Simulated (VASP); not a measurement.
# TlCl: electron bands, by element

TlCl in the cubic space group Pm3̄m; a = 3.834 Å. Computed with LDA in VASP (10 × 10 × 10 k-points). The size of the dots shows how much of each state lies on each element, as shares of the weight projected on atoms.

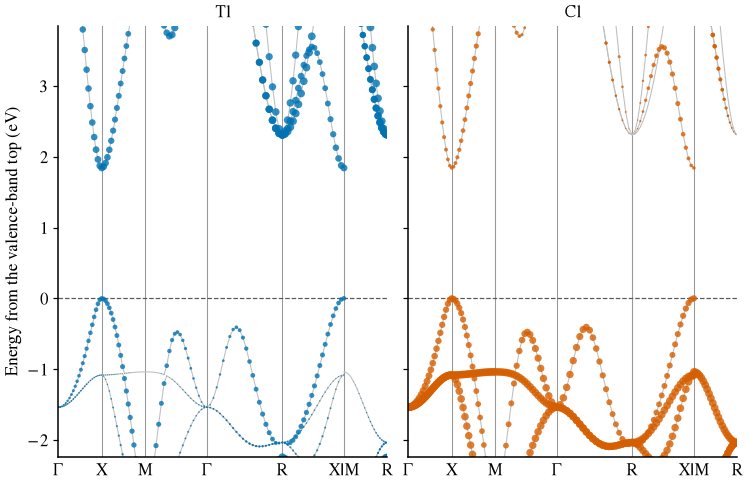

At the valence-band top, at X, 65 % of the weight lies on Cl and 35 % on Tl. At the conduction-band bottom, at X, 79 % of the weight lies on Tl and 21 % on Cl. Both band edges lie at X on this path. The gap is 1.84 eV and direct on this path, to within 0.01 eV. Gaps from LDA tend to fall short of measured ones, often by a third or more. Spin–orbit coupling is left out; with Tl in the crystal it would split and shift some of these bands, gaps included.

Run time: 11 s on 4 MPI ranks of Intel Xeon 6975P-C (Granite Rapids), shared host (VASP, SCF and bands, LDA, TlCl, 2 atoms, k-mesh 10×10×10, cutoff 400 eV).
